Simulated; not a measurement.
**Single-point calculation of H2S**

The run: single-point calculation of H2S. Method and program: RKS B2PLYP (frozen core)/def2-TZVPPD.

The geometry comes from this level: PBE0-D4/def2-TZVP.

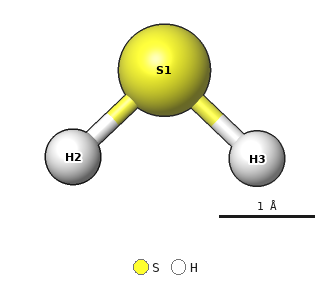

Figure 1. The structure as given in the input (ball-and-stick view, seen on its broad side; atoms are numbered from 1 in the order of the input). Bond lengths as drawn: H–S 1.34 to 1.35 Å.

**Key numbers**

| quantity | value |
| --- | --- |
| outcome | converged |
| total energy | −10864.8593 eV |
| mean-field energy | −10863.1282 eV |
| SCF solution under orbital rotations | stable |
| hardware | 4 threads of INTEL XEON PLATINUM @ 2.10GHz, 23 GiB of memory available, shared host |
| peak memory | 0.46 GiB |

**Input file**
```yaml
crystal:
  periodic: [false, false, false]
  atoms:
    - {symbol: S, position_ang: [0.559111, 0.264609, -2.610106]}
    - {symbol: H, position_ang: [-0.558374, 0.975070, -2.824140]}
    - {symbol: H, position_ang: [-0.038681, -0.508751, -1.683280]}
basis:
  gaussian: {orbitals: "def2-TZVPPD.json"}
hamiltonian: {xc: {name: B2PLYP}}
```

Launch command:
```bash
dft run in.yaml --threads 4 --pin off --events-out ev --progress --plain --max-ram 9574MiB
```

**What the program printed**
```
Functional definition: B2PLYP
  name "B2PLYP"
  cite "Grimme, J. Chem. Phys. 124, 034108 (2006) doi:10.1063/1.2148954"
  cite "Becke, Phys. Rev. A 38, 3098 (1988) doi:10.1103/PhysRevA.38.3098"
  cite "Lee, Yang & Parr, Phys. Rev. B 37, 785 (1988) doi:10.1103/PhysRevB.37.785"
  parameter a = 0.53
  parameter c = 0.27
  exchange = (1 - a)*b88_x + a*exact_x
  correlation = (1 - c)*lyp_c + c*(mp2_os + mp2_ss)
471 factors; integrals over basis functions are off by at most 8.5e-4 eV
mean field evaluation 1: about -10862.7685 eV, gradient 1.1e1 eV
mean field evaluation 2: about -10862.7689 eV, gradient 1.1e1 eV
mean field evaluation 4: about -10863.1259 eV, gradient 6.9e-1 eV
mean field evaluation 8: about -10863.1280 eV, gradient 1.1e-2 eV
mean field evaluation 16: about -10863.1280 eV, gradient 1.3e-6 eV
mean field -10863.12802684 eV, -399.2125916938 hartree, gradient 1.3e-6 eV, S^2 0.000000; 0 other end points of the search recorded, 0 dependent functions left out
5 core orbitals not correlated: weight in the atoms' cores, before any rotation towards them, 1.000 or more for the frozen orbitals, at most 0.000 for the correlated occupied ones
reference -10863.12815808 eV, -399.2125965167 hartree; 4, 4 occupied and 76, 76 virtual orbitals, 471 factors
second order -6.41157097 eV of doubles, -0.00000000 eV of singles
Total energy: -10864.85928224 eV, -399.2762141562 hartree
```

Cost: the run behind this (3 atoms in its input) took 0.3 s on 4 threads of Intel Xeon Platinum 8581C. The machine was shared, so the time is rough. The program was a development build.
